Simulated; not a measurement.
# Reflectivity of copper

Copper (Cu), space group Fm3̄m (No. 225), a = 3.615 Å. The response was computed with r²SCAN, from independent transitions between the bands, on a mesh of 22 × 22 × 22 k-points with the bands interpolated in between. The carriers enter as a Drude term with a damping of 0.05 eV, which is set by hand.

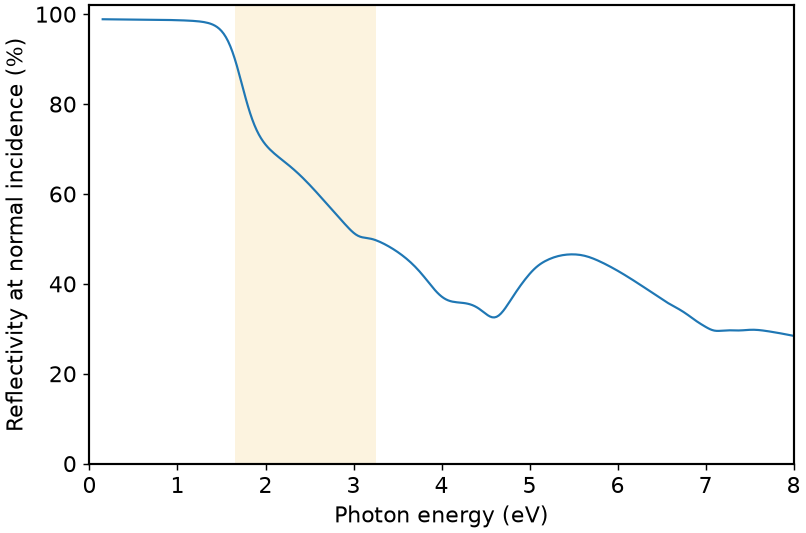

At 0.5 eV the metal reflects 99 % of the light. Within the visible range (shaded) the value runs between 50 and 90 %. Reflectivity falls under one half at 3.2 eV. The carriers alone would have a plasma energy of 9.1 eV; transitions between bands shape the curve as well. The steepest fall, near 1.7 eV, comes with transitions from the filled d bands. r²SCAN puts these too close to the Fermi level, so a measured curve falls at a higher energy.

Local fields are left out.

Run time: 13 s on 4 threads of Intel Xeon Platinum 8488C (Sapphire Rapids), shared host (SCF, optical response and bands, r2SCAN, Cu, 1 atom, k-mesh 14×14×14, cutoff 500 eV, dense mesh 22×22×22).
